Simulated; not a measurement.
## V_Ca in CaO (Fm-3m), charge −2

Aim: the structure, spin and electronic states of V_Ca in CaO (Fm-3m) with charge −2. The model is a cell of 54 host atoms with 1 Ca taken out.

Program: an electronic-structure code. Level of theory: plane-wave PAW DFT, r2SCAN; relaxation and single points of a defect supercell at fixed charge in a uniform background. Results are calculated unless marked as measured.

## 1. Set-up

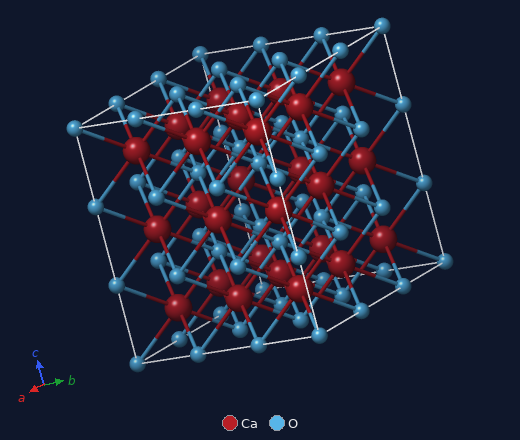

The cell as given, slightly off an axis (calcium red, oxygen blue). Bonds to atoms that aren't drawn are left out. Some periodic images of atoms are drawn too.

The cell holds 53 atoms: 26 Ca and 27 O. Cell: a = 10.325 Å, b = 10.325 Å, c = 10.325 Å, α = 60.0°, β = 60.0°, γ = 60.0°. It derives from CaO (space group Fm-3m). Nearest the centre at fractional (0.667, 0.667, 0.333): O28 at 2.43 Å, O32 at 2.43 Å, O44 at 2.43 Å, O34 at 2.43 Å, O50 at 2.43 Å, O46 at 2.43 Å, Ca45 at 3.44 Å, Ca47 at 3.44 Å. The cell carries charge −2.

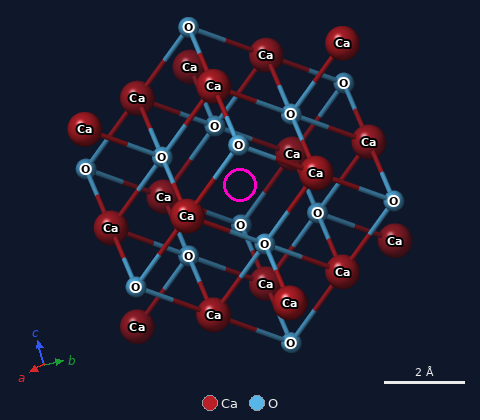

The atoms within 5 Å of the centre. A ring marks the centre wherever it is empty.

Known beforehand: the electronic dielectric constant, 3.85, and the static one, 16.67, computed on the host (DFPT, PBEsol, on the r2SCAN cell), and a cell off the functional's own equilibrium shifts the ionic part.

The relaxed host is scaled by +1.5 % along all axes; the dielectric constants are those of the unstrained host.

The cell's shortest repeat is 10.3 Å.

## 2. Geometry, r2SCAN

Each atom starts 0.05 Å or so off its site in a random direction: a symmetric start keeps its symmetry, and would miss off-centre moves and Jahn–Teller distortions. Forces are taken at one point at (¼, ¼, ¼). The cell holds 2 electrons more than the neutral one, with a uniform background that keeps it neutral on the whole.

qm2.relax/input.yaml reads:

```yaml
crystal:
  lattice:
    - [0.0, 7.30097332, 7.30097332]
    - [7.30097332, 0.0, 7.30097332]
    - [7.30097332, 7.30097332, 0.0]
  atoms:
    - { symbol: Ca, position: [0.0, 0.0, 0.0] }
    - { symbol: O, position: [0.16666667, 0.16666667, 0.16666667] }
    - { symbol: Ca, position: [0.0, 0.0, 0.33333333] }
    - { symbol: O, position: [0.16666667, 0.16666667, 0.5] }
    - { symbol: Ca, position: [0.0, 0.0, 0.66666667] }
    - { symbol: O, position: [0.16666667, 0.16666667, 0.83333333] }
    - { symbol: Ca, position: [0.0, 0.33333333, 0.0] }
    - { symbol: O, position: [0.16666667, 0.5, 0.16666667] }
    - { symbol: Ca, position: [0.0, 0.33333333, 0.33333333] }
    - { symbol: O, position: [0.16666667, 0.5, 0.5] }
    - { symbol: Ca, position: [0.0, 0.33333333, 0.66666667] }
    - { symbol: O, position: [0.16666667, 0.5, 0.83333333] }
    - { symbol: Ca, position: [0.0, 0.66666667, 0.0] }
    - { symbol: O, position: [0.16666667, 0.83333333, 0.16666667] }
    - { symbol: Ca, position: [0.0, 0.66666667, 0.33333333] }
    - { symbol: O, position: [0.16666667, 0.83333333, 0.5] }
    - { symbol: Ca, position: [0.0, 0.66666667, 0.66666667] }
    - { symbol: O, position: [0.16666667, 0.83333333, 0.83333333] }
    - { symbol: Ca, position: [0.33333333, 0.0, 0.0] }
    - { symbol: O, position: [0.5, 0.16666667, 0.16666667] }
    - { symbol: Ca, position: [0.33333333, 0.0, 0.33333333] }
    - { symbol: O, position: [0.5, 0.16666667, 0.5] }
    - { symbol: Ca, position: [0.33333333, 0.0, 0.66666667] }
    - { symbol: O, position: [0.5, 0.16666667, 0.83333333] }
    - { symbol: Ca, position: [0.33333333, 0.33333333, 0.0] }
    - { symbol: O, position: [0.5, 0.5, 0.16666667] }
    - { symbol: Ca, position: [0.33333333, 0.33333333, 0.33333333] }
    - { symbol: O, position: [0.5, 0.5, 0.5] }
    - { symbol: Ca, position: [0.33333333, 0.33333333, 0.66666667] }
    - { symbol: O, position: [0.5, 0.5, 0.83333333] }
    - { symbol: Ca, position: [0.33333333, 0.66666667, 0.0] }
    - { symbol: O, position: [0.5, 0.83333333, 0.16666667] }
    - { symbol: Ca, position: [0.33333333, 0.66666667, 0.33333333] }
    - { symbol: O, position: [0.5, 0.83333333, 0.5] }
    - { symbol: Ca, position: [0.33333333, 0.66666667, 0.66666667] }
    - { symbol: O, position: [0.5, 0.83333333, 0.83333333] }
    - { symbol: Ca, position: [0.66666667, 0.0, 0.0] }
    - { symbol: O, position: [0.83333333, 0.16666667, 0.16666667] }
    - { symbol: Ca, position: [0.66666667, 0.0, 0.33333333] }
    - { symbol: O, position: [0.83333333, 0.16666667, 0.5] }
    - { symbol: Ca, position: [0.66666667, 0.0, 0.66666667] }
    - { symbol: O, position: [0.83333333, 0.16666667, 0.83333333] }
    - { symbol: Ca, position: [0.66666667, 0.33333333, 0.0] }
    - { symbol: O, position: [0.83333333, 0.5, 0.16666667] }
    - { symbol: Ca, position: [0.66666667, 0.33333333, 0.33333333] }
    - { symbol: O, position: [0.83333333, 0.5, 0.5] }
    - { symbol: Ca, position: [0.66666667, 0.33333333, 0.66666667] }
    - { symbol: O, position: [0.83333333, 0.5, 0.83333333] }
    - { symbol: Ca, position: [0.66666667, 0.66666667, 0.0] }
    - { symbol: O, position: [0.83333333, 0.83333333, 0.16666667] }
    - { symbol: O, position: [0.83333333, 0.83333333, 0.5] }
    - { symbol: Ca, position: [0.66666667, 0.66666667, 0.66666667] }
    - { symbol: O, position: [0.83333333, 0.83333333, 0.83333333] }
  host:
    repeats: [3, 3, 3]
    atoms:
      - { symbol: Ca, position: [0.0, 0.0, 0.0] }
      - { symbol: O, position: [0.5, 0.5, 0.5] }
total_charge: -2
basis:
  ecutwfc: 500
  xc_grid: 2
hamiltonian:
  xc: r2scan
  pseudopotentials: { kind: paw, paw: { folder: soft_1 } }
kpoints:
  mp_grid: { grid: [1, 1, 1], shift: [0.25, 0.25, 0.25] }
scf:
  occupations: { method: fixed }
  max_iter: 80
output:
  forces: true
  charged_corrections:
    epsilon: 3.85
    static_epsilon: 16.67
    defect_position: [0.666667, 0.666667, 0.333333]
relax:
  f_tol: 0.02
  max_steps: 80
  random_displacement: { amplitude: 0.05, seed: 1117 }
checkpoint:
  write: "../qm2.relax.run"
  compress: false
  write_wavefunctions: true
  write_every: 100000
```

Command:

```bash
dft run input.yaml --threads 4 --pin off --max-ram 15073MiB --backend cpu --events-out ev --progress --plain --runs-dir out
```

Numbers of over 12 decimals in the logs are rounded to 6 here.

Output:

```text
[... repeated set-up lines and file paths are left out, and long positions are rounded to six places ...]
Engine: dft, aarch64-unknown-linux-gnu
Pseudopotentials: kind: paw
Pseudopotential: Ca, paw, valence charge 10, recommended cutoff 500 eV (meta_gga), soft_1/Ca.paw
Pseudopotential: O, paw, valence charge 6, recommended cutoff 500 eV (meta_gga), soft_1/O.paw
Functional definition: r2SCAN
  parameter k0 = 0.174
  parameter k1 = 0.065
  parameter a1 = 4.9479
  exchange = r2scan_x(k0 = k0, k1 = k1, a1 = a1)
  correlation = r2scan_c
Crystal: 53 atoms, lattice volume = 778.345 Å³
Basis set: ecut = 500 eV, 19795 PW (Γ), exchange–correlation on 160×160×160 points (8 copies of the dense FFT grid, shifted against one another)
Bands: 265, of which v1, the nominal top of the filled ones, is band 212 counted from 1 (211 counted from 0)
Symmetry: 1 space group operations
k-points: 1
Non-local potential: Ca, projectors of the file, l = 0: 3, l = 1: 2, l = 2: 2
Non-local potential: O, projectors of the file, l = 0: 2, l = 1: 2, l = 2: 1
PAW form: soft (Blöchl's): semilocal exchange-correlation on the pseudo side does not see the compensation charge
PAW frozen core: Ca, regenerated for the run's functional (the file was generated under x = pbe(κ = 0.804, μ = 0.219515), c = pbe(β = 0.066725))
PAW frozen core: O, regenerated for the run's functional (the file was generated under x = pbe(κ = 0.804, μ = 0.219515), c = pbe(β = 0.066725))
PAW one-centre angular grid: Ca, 302 points (default); XC on 160 Gauss nodes
PAW one-centre angular grid: O, 302 points (default); XC on 160 Gauss nodes
Initial density: superposition of atomic densities (chi_scale 0.1, normalization cell, long waves kept (reshape's long-wave potential 0.28 eV rms))
Initial wavefunctions: pseudopotential atomic-orbital guess
Functional: x = r2scan, c = r2scan; τ floored in thin density (d = 2e-4 eV/Å³)
SCF iter   1: F=—  HF=-62798.667071 eV  |F-HF|=—  |Δ(HF+E_count)|=         —  Δρ=9.33e-2  dr2=6.00e1  dr2_τ=1.21e0  ethr=3.10e-3  ⟨swp⟩=5.0  Hψ=816  notcnv=0  defer=53
preconditioner: auto → Resta (q_TF=auto, 2.466 Å⁻¹)  ε∞=3.0  [insulator: Δε(μ)=2.421 eV  Ē_g=17.978 eV  n_scr=180 (ndim 8)  ℏωp=25.7 eV  f_vac=0.002  ε∞_Penn≈3.0]
SCF iter   2: F=—  HF=-62793.267210 eV  |F-HF|=—  |Δ(HF+E_count)|=    5.40e0  Δρ=3.96e-2  dr2=1.36e1  dr2_τ=2.30e0  ethr=3.10e-3  ⟨swp⟩=9.0  Hψ=534  notcnv=0  defer=50
SCF iter   3: F=—  HF=-62792.214725 eV  |F-HF|=—  |Δ(HF+E_count)|=    1.05e0  Δρ=1.78e-2  dr2=2.74e0  dr2_τ=1.46e-1  ethr=3.10e-3  ⟨swp⟩=2.0  Hψ=373  notcnv=0  defer=50
SCF iter   4: F=—  HF=-62793.348887 eV  |F-HF|=—  |Δ(HF+E_count)|=    1.13e0  Δρ=7.92e-3  dr2=3.71e-1  dr2_τ=5.02e-2  ethr=6.47e-4  ⟨swp⟩=3.0  Hψ=431  notcnv=0  defer=50
SCF iter   5: F=—  HF=-62793.329842 eV  |F-HF|=—  |Δ(HF+E_count)|=   1.90e-2  Δρ=3.55e-3  dr2=9.25e-2  dr2_τ=1.06e-2  ethr=8.75e-5  ⟨swp⟩=5.0  Hψ=375  notcnv=0  defer=51
SCF iter   6: F=—  HF=-62793.321580 eV  |F-HF|=—  |Δ(HF+E_count)|=   8.26e-3  Δρ=6.12e-4  dr2=2.77e-3  dr2_τ=2.01e-4  ethr=2.18e-5  ⟨swp⟩=4.0  Hψ=307  notcnv=0  defer=51
SCF iter   7: F=—  HF=-62793.324874 eV  |F-HF|=—  |Δ(HF+E_count)|=   3.29e-3  Δρ=2.38e-4  dr2=3.94e-4  dr2_τ=3.85e-5  ethr=6.54e-7  ⟨swp⟩=2.0  Hψ=355  notcnv=0  defer=51
SCF iter   8: F=—  HF=-62793.324873 eV  |F-HF|=—  |Δ(HF+E_count)|=   1.74e-6  Δρ=8.48e-5  dr2=5.36e-5  dr2_τ=6.08e-6  ethr=9.29e-8  ⟨swp⟩=2.0  Hψ=324  notcnv=0  defer=51
SCF iter   9: F=-62793.324882 eV  HF=-62793.324879 eV  |F-HF|=2.16e-6  |Δ(HF+E_count)|=   6.62e-6  Δρ=1.97e-5  dr2=4.80e-6  dr2_τ=2.73e-7  ethr=2.36e-9  ⟨swp⟩=5.0  Hψ=779  notcnv=0
SCF 1 converged in 9 iterations: F = -62793.324882 eV  dr2 = 4.80e-6
  greatest PAW one-centre occupation: 0.995 electrons in one spin orbital (limit 2), on the Ca atom at site 46 (counted from 0), in its partial waves of l = 0
relax step   1: F+E_penalty+E_count = -62793.32488151 eV  Δ(F+E_penalty+E_count) = +0.000e0 eV  max|allowed force component| = 2.298e0 eV/Å  Δτ_max = 0.0000 Å  (9 SCF iters, dr2 threshold 1.00e-5 eV, accepted)
[... the SCF cycles and remarks between the steps are left out from here to the last step ...]
relax step   2: F+E_penalty+E_count = -62795.52360971 eV  Δ(F+E_penalty+E_count) = -2.199e0 eV  max|allowed force component| = 3.700e-1 eV/Å  Δτ_max = 0.1987 Å  (6 SCF iters, dr2 threshold 1.00e-4 eV, accepted)
relax step   3: F+E_penalty+E_count = -62795.70818268 eV  Δ(F+E_penalty+E_count) = -1.846e-1 eV  max|allowed force component| = 1.490e-2 eV/Å  Δτ_max = 0.0515 Å  (6 SCF iters, dr2 threshold 8.55e-6 eV, accepted)
iter 1 solved again at ethr=7.66e-10 eV; its pass at ethr=3.10e-3 eV (dr2=3.25e-6 eV) is discarded
SCF iter   1: F=—  HF=-62795.708181 eV  |F-HF|=—  |Δ(HF+E_count)|=         —  Δρ=2.80e-5  dr2=3.25e-6  dr2_τ=4.68e-7  ethr=7.66e-10  ⟨swp⟩=1.0  Hψ=655  notcnv=0  defer=46
SCF iter   2: F=—  HF=-62795.708183 eV  |F-HF|=—  |Δ(HF+E_count)|=   1.39e-6  Δρ=1.50e-5  dr2=9.63e-7  dr2_τ=1.68e-7  ethr=7.66e-10  ⟨swp⟩=2.0  Hψ=326  notcnv=0  defer=46
SCF iter   3: F=—  HF=-62795.708183 eV  |F-HF|=—  |Δ(HF+E_count)|=   7.98e-7  Δρ=7.23e-6  dr2=2.99e-7  dr2_τ=3.80e-8  ethr=2.27e-10  ⟨swp⟩=2.0  Hψ=323  notcnv=0  defer=46
SCF iter   4: F=-62795.708184 eV  HF=-62795.708184 eV  |F-HF|=1.96e-9  |Δ(HF+E_count)|=   2.16e-7  Δρ=1.05e-6  dr2=7.17e-9  dr2_τ=5.16e-10  ethr=2.36e-11  ⟨swp⟩=4.0  Hψ=750  notcnv=0
SCF 4 converged in 4 iterations: F = -62795.708184 eV  dr2 = 7.17e-9
relax step   4: F+E_penalty+E_count = -62795.70818365 eV  Δ(F+E_penalty+E_count) = -9.757e-7 eV  max|allowed force component| = 1.492e-2 eV/Å  Δτ_max = 0.0000 Å  (4 SCF iters, accepted)
NSCF: frozen V_eff on 1 k-points
the search or the solves at the SCF's close may have found levels that the self-consistency loop had missed (the run counts none). By its estimate they hold under 1e-12 electrons; where the run keeps them, the occupations were computed again with them
the band table was solved once a step of the walk had ended and its energy, with any forces and stress, was formed, with the checks that follow a solve (1233 applications of the Hamiltonian). They found nothing against the state; [...]
iter 1 solved again at ethr=1.69e-12 eV; its pass at ethr=3.10e-3 eV (dr2=7.17e-9 eV) is discarded
SCF iter   1: F=—  HF=-62795.708184 eV  |F-HF|=—  |Δ(HF+E_count)|=         —  Δρ=1.05e-6  dr2=7.16e-9  dr2_τ=5.17e-10  ethr=1.69e-12  ⟨swp⟩=2.0  Hψ=910  notcnv=0
SCF iter   2: F=-62795.708184 eV  HF=-62795.708184 eV  |F-HF|=1.13e-9  |Δ(HF+E_count)|=   1.54e-9  Δρ=5.92e-7  dr2=2.87e-9  dr2_τ=1.69e-10  ethr=1.69e-12  ⟨swp⟩=2.0  Hψ=474  notcnv=0
SCF 5 converged in 2 iterations: F = -62795.708184 eV  dr2 = 2.87e-9
NSCF: frozen V_eff on 1 k-points
the band table was solved once a step of the walk had ended and its energy, with any forces and stress, was formed, with the checks that follow a solve (893 applications of the Hamiltonian). They found nothing against the state; [...]
SCF converged after 2 iterations
Free energy (F): -62795.708184 eV
Harris-Foulkes:  -62795.708184 eV  (|F-HF|=1.13e-9)
Internal energy: -62795.708184 eV  (E = F + TS)
E sigma→0 (E₀):  -62795.708184 eV
Fermi energy:    6.654599 eV
--- Per-component energies (eV) ---
  E_band       = -3317.495938
  E_kinetic    = 11250.395457
  E_local      = -25142.411511  (includes V_loc(G=0)·N_el)
  E_nonlocal   = 3725.003158
  E_hartree    = 8463.611826
  E_xc         = -5280.672610
  E_vxc        = -7523.377519  (∫ρ·V_xc dr)
  E_paw        = -27093.065902  (= ΣΔE_a)
  E_vpaw       = -3019.351857  (= ΣTr[D̂ρ^β])
  E_aug_tail   = 0.006582  (compensation charges beyond the density's cutoff)
  E_vtau       = 465.015166  (kinetic-family band-sum trace: ∫τ·v_τ [+ j·A + Jᵃ·Aᵃ] dr)
  E_ewald      = -28711.975470
  E_core_change = -6.599714  (= ΣΔE_core)
  E_smearing   = -0.000000  (= −TS)
  E_closure    = -0.000000  (closes the sum)
  E_deformation_potential = -35.835765  (in the stress; not in F)
  Σ components = -62795.708184   (vs F -62795.708184, Δ=0.00e0)
--- Forces (eV/Å), atoms counted from 1 ---
  atom   1  Ca    -0.00159652     0.00035933     0.00467209
  atom   2  O      0.00008134     0.00000388     0.00158798
  [... 25 atoms left out ...]
  atom  28  O      0.00114181    -0.00375293     0.00370088
  [... 3 atoms left out ...]
  atom  32  O     -0.00029999    -0.00216390    -0.00906892
  atom  33  Ca     0.00177036    -0.00200654     0.00210108
  atom  34  O     -0.00574026     0.00712234    -0.00745952
  atom  35  Ca    -0.00167745    -0.00081902     0.00166007
  [... 8 atoms left out ...]
  atom  44  O      0.00953020    -0.00460578    -0.00866309
  atom  45  Ca     0.00216176     0.00115378     0.00622645
  atom  46  O      0.00239570     0.00024276     0.00131106
  atom  47  Ca     0.00228754    -0.00317394    -0.00147132
  [... 2 atoms left out ...]
  atom  50  O     -0.00145468     0.00446128    -0.00496532
  [... 3 atoms left out ...]
  max |Σ_I F_I| component: 2.95e-2 eV/Å
--- Charged-cell corrections in eV (Makov–Payne, q = -2.000 e, ε = 16.670) ---
  F (periodic)     = -62795.708184  (uncorrected; the corrections below are reported, never added to it)
  E_corr1          = +0.542452  (monopole, q²α_M/2εL)
  F Makov-Payne    = -62795.165731  (F + E_corr1; no measured alignment; for a localised charge, not one spread in a band: unchecked)
  no potential alignment in this run, which stands beside a crystal: run the host's input off dft write-host-input, and read the two finished runs by dft place-levels (neither reads a slab, a wire or a sheet, whose cell leaves a vacuum)
--- Band table (eV) ---
  k-point 0: bands = ["-32.8234", "-32.8155", "-32.7927", "-32.7920", [... 257 left out ...] "14.6668", "14.6673", "14.7264", "14.7268"]
--- Relaxed structure (4 steps of the walk, 4 accepted, 0 SCFs on fresh bases) ---
  F+E_penalty+E_count = -62795.70818365 eV   max|allowed force component| = 1.492e-2 eV/Å
  atoms:
    - { symbol: Ca, position: [0.001330, -0.000193, -0.001218] }
    - { symbol: O, position: [0.167168, 0.165547, 0.166718] }
    [... 25 atoms left out ...]
    - { symbol: O, position: [0.487047, 0.485234, 0.513053] }
    [... 3 atoms left out ...]
    - { symbol: O, position: [0.487076, 0.845813, 0.152535] }
    - { symbol: Ca, position: [0.341274, 0.665578, 0.332951] }
    - { symbol: O, position: [0.486996, 0.846101, 0.513002] }
    - { symbol: Ca, position: [0.341174, 0.665585, 0.658964] }
    [... 8 atoms left out ...]
    - { symbol: O, position: [0.847587, 0.485285, 0.152444] }
    - { symbol: Ca, position: [0.667223, 0.339502, 0.332913] }
    - { symbol: O, position: [0.847508, 0.485401, 0.513142] }
    - { symbol: Ca, position: [0.667328, 0.339506, 0.658986] }
    [... 2 atoms left out ...]
    - { symbol: O, position: [0.847440, 0.845963, 0.152657] }
    [... 3 atoms left out ...]
```

The job ended after 66 s (4 threads of Arm Neoverse V2, shared host; peak memory 2 GiB).

Relaxation path:

```
step  energy less that of the first step (eV)  largest force component (eV/Å)
   1                                   0.0000                          2.2984
   2                                  -2.1987                          0.3700
   3                                  -2.3833                          0.0149
   4                                  -2.3833                          0.0149
```

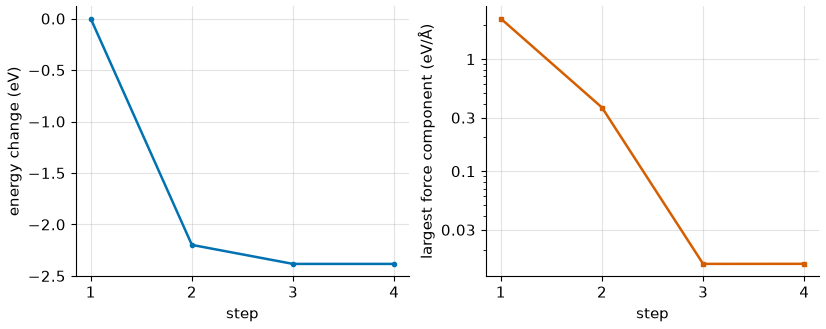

Energy and largest force along the relaxation.

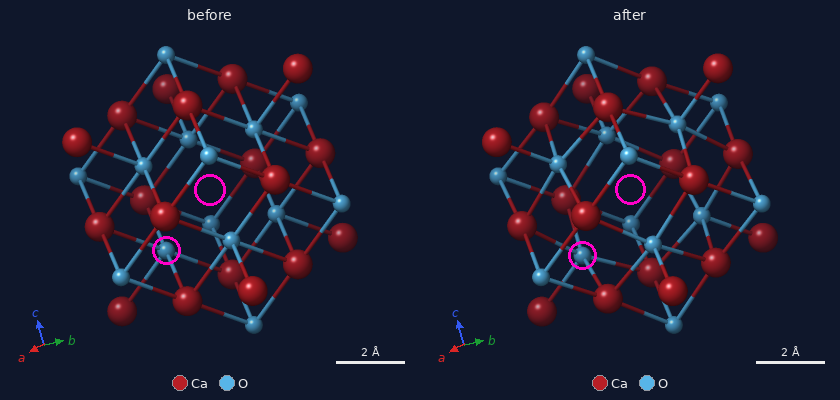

Before and after: the atoms that start within 5 Å of the centre. O44, which moves most, is ringed if it is among them. A ring with no atom in it marks the empty centre.

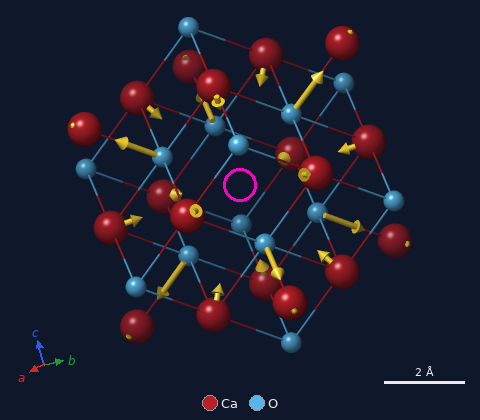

Displacements in the relaxation from the typed sites near the centre, exaggerated, the mean shift taken out; the longest in the cell stands for 0.20 Å. A ring marks the centre wherever it is empty.

The atoms that moved most (Å, from the sites as typed, ahead of the random displacement, the mean shift of all atoms taken out):

```
atom      dx      dy      dz  length
 O44  -0.200  -0.001   0.000   0.200
 O34   0.199  -0.001   0.002   0.199
 O50   0.001   0.000   0.199   0.199
 O46   0.001   0.199   0.001   0.199
 O28  -0.001   0.000  -0.199   0.199
 O32  -0.001  -0.198   0.001   0.198
Ca33   0.001   0.054   0.054   0.077
Ca15   0.000  -0.054  -0.054   0.076
```

The largest force component ends at 0.0149 eV/Å, within the tolerance of 0.02 eV/Å. The energy fell by 2.38 eV, counted from the randomly displaced start.

The atoms nearest to the centre after the run:

```
atom  distance (Å)
 O34         2.622
 O50         2.629
 O32         2.631
 O46         2.633
 O28         2.636
 O44         2.645
Ca39         3.355
Ca52         3.360
Ca21         3.360
Ca35         3.361
Ca37         3.363
Ca15         3.363
Ca33         3.367
Ca47         3.370
Ca13         3.372
Ca49         3.373
```

(Part 1 of 2 ends here.)

[Logs are printed without paths, hosts, clocks, repeated set-up lines and the standing remarks that a program may print on its own settings, such as how far it seeks lower states.]

[Hosts, paths, dates, database ids (printed as entryN), source tags and the programs' standing remarks are cut or masked in the printed files.]

[A defect's name tells the site on which it was built; relaxed atoms can leave that site.]

[For some hosts the program warned that the k-mesh of the response run may be too coarse for force constants and the static dielectric constant; such warnings are not shown here.]
